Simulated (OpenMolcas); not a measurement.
# Run report: Ti³⁺, multiconfigurational calculation

System: Ti³⁺, among 6 point charges of −0.5 e at 2.15 Å, tetragonal octahedron (D4h), axial distortion 0.86, whose field is part of the energies.
Method: state-averaged SS-CASPT2, IPEA shift 0.25, imaginary shift 0.1 hartree, closed shells 3s 3p correlated, active space 1 electron in the shell 3d, basis ANO-RCC-VDZP, DKH2 scalar Hamiltonian, spin-orbit coupling by RASSI with atomic mean-field integrals (OpenMolcas).

Input:
```
&GATEWAY
Coord
1

Ti 0.0 0.0 0.0
Basis=ANO-RCC-VDZP
Group=XYZ
NoMove
AngMom=0.0 0.0 0.0
AMFI
XField
3 Angstrom 0
2.150000 0.000000 0.000000 -0.500000
0.000000 2.150000 0.000000 -0.500000
0.000000 0.000000 1.849000 -0.500000
&SEWARD
&RASSCF
FileOrb=start.orb
Symmetry=1
Spin=2
nActEl=1 0 0
Inactive=3 6
Ras2=5 0
CIRoot=5 5 1
SDav=5
CIMx=300
Iter=120 100
PrWF=0.3
OrbListing=Nothing
MaxOrb=0
>>> COPY $Project.JobIph JOB001
&RASSI
NrOfJobIphs=1 5
1 2 3 4 5
IphNames
JOB001
EJob
SpinOrbit
DIPRint=1.0
SOCoupling=1000.0
Subsets=2
Property=9
'ANGMOM' 1 'ANGMOM' 2 'ANGMOM' 3 'MLTPL  1' 1 'MLTPL  1' 2 'MLTPL  1' 3
'AMFI' 1 'AMFI' 2 'AMFI' 3
SOProperty=3
'ANGMOM' 1 'ANGMOM' 2 'ANGMOM' 3
>>> COPY JOB001 $Project.JobIph
&CASPT2
Multistate=5 1 2 3 4 5
NoMult
Frozen=2 3
IPEA=0.25
Imaginary=0.1
MaxIter=60
WThr=0.0 0.3 0.05
PrWF=0.5
NoMix
```

The file start.orb holds starting orbitals from an earlier step. A driver script formed the levels outside the program, from RASSI's spin-orbit matrix and the CASPT2 energies (for multi-state variants, the effective Hamiltonian), averaged over the components of each term or state. The log and the time are those of the CASPT2 step.

Command:
```bash
OMP_NUM_THREADS=1 MOLCAS_MEM=1689 MOLCAS_PROJECT=a pymolcas a.inp > a.log  # once for each step of the input, in one work folder
```

Log (extracts):
```
--- CASPT2 ---
Orbital specifications:
      -----------------------

      Symmetry species                           1   2
                                                ag  au
      Frozen orbitals                            2   3
      Inactive orbitals                          1   3
      Active orbitals                            5   0
      Secondary orbitals                         7  13
      Deleted orbitals                           0   0
      Number of basis functions                 15  19
Type of calculation                        SS-CASPT2
      Fock operator                              state-specific
      IPEA shift                                 0.25
      Real shift                                 0.00
      Imaginary shift                            0.10
      The input orbitals will be transformed to quasi-canonical
Reference energy:        -853.4227397180
      E2 (Non-variational):      -0.2079393695
      Shift correction:          -0.0000853791
      E2 (Variational):          -0.2080247485
      Total energy:            -853.6307644665
      Residual norm:              0.0000007652
      Reference weight:           0.96098
      Contributions to the CASPT2 correlation energy
      Active & Virtual Only:         -0.0000000000
      One Inactive Excited:          -0.0396756080
      Two Inactive Excited:          -0.1682637614
Reference energy:        -853.4181015175
      E2 (Non-variational):      -0.2079333299
      Shift correction:          -0.0000853983
      E2 (Variational):          -0.2080187281
      Total energy:            -853.6261202456
      Residual norm:              0.0000007656
      Reference weight:           0.96098
      Contributions to the CASPT2 correlation energy
      Active & Virtual Only:         -0.0000000000
      One Inactive Excited:          -0.0396681697
      Two Inactive Excited:          -0.1682651601
::    CASPT2 Root  1     Total energy:   -853.63076447
::    CASPT2 Root  2     Total energy:   -853.62612025
::    CASPT2 Root  3     Total energy:   -853.62612025
::    CASPT2 Root  4     Total energy:   -853.62433114
::    CASPT2 Root  5     Total energy:   -853.61456096
```

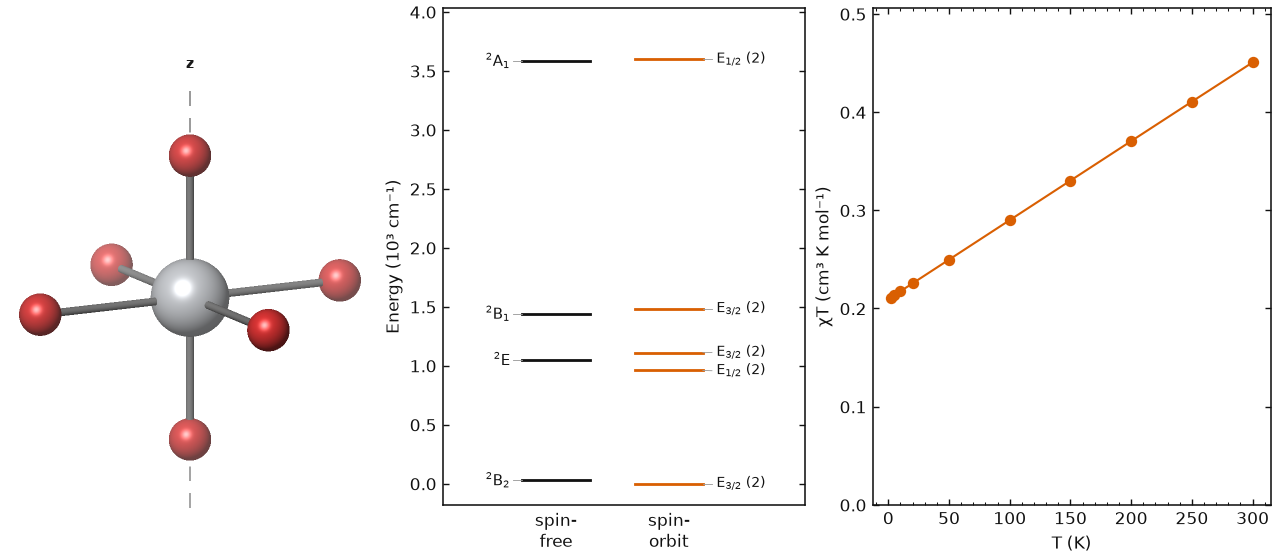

Ti³⁺ (3d) among 6 point charges of −0.5 e at 2.15 Å, arranged as: tetragonal octahedron (D4h), axial distortion 0.86, with its levels and susceptibility. Labels give the representation in O, Td, D4 or D3 as the site allows (double group for half-integer spin) where it could be assigned and, in brackets, the degeneracy; spin-free states, where drawn, share the zero of the spin-orbit levels. Powder susceptibility by Van Vleck's formula. The ground level is E₃/₂, a Kramers doublet, 100 % from states of spin multiplicity 2. Its principal g values are 1.05, 1.67 and 1.67. The next level lies at 959 cm⁻¹ (E₁/₂). The lowest spin-free state is ²B₂, from the free-ion D term; of the same spin there follow at 1,020 cm⁻¹ (²E), 1,410 cm⁻¹ (²B₁) and 3,560 cm⁻¹ (²A₁) above it. χT is 0.211 cm³ K mol⁻¹ at 2 K and 0.451 at 300 K, an effective moment of 1.90 μB.

Key numbers:

- outcome: converged
- energy of the lowest spin-free term: −853.63076 hartree
- energy of the lowest spin-orbit level: −853.63089 hartree
- CASPT2 correlation energy: −0.2080 hartree
- largest spread among components of a term: 0.0 cm⁻¹
- lowest reference weight: 0.961
- hardware: 1 thread of Intel Xeon (Granite Rapids), 64 GiB of memory available, shared host

Remarks:

To bear in mind: point charges lack covalency, field too small at true ligand charges.

Run time: the OpenMolcas run behind this took 0.31 s of wall time on one thread of Intel Xeon 6975P-C (Granite Rapids). The machine was shared, so the time is rough.
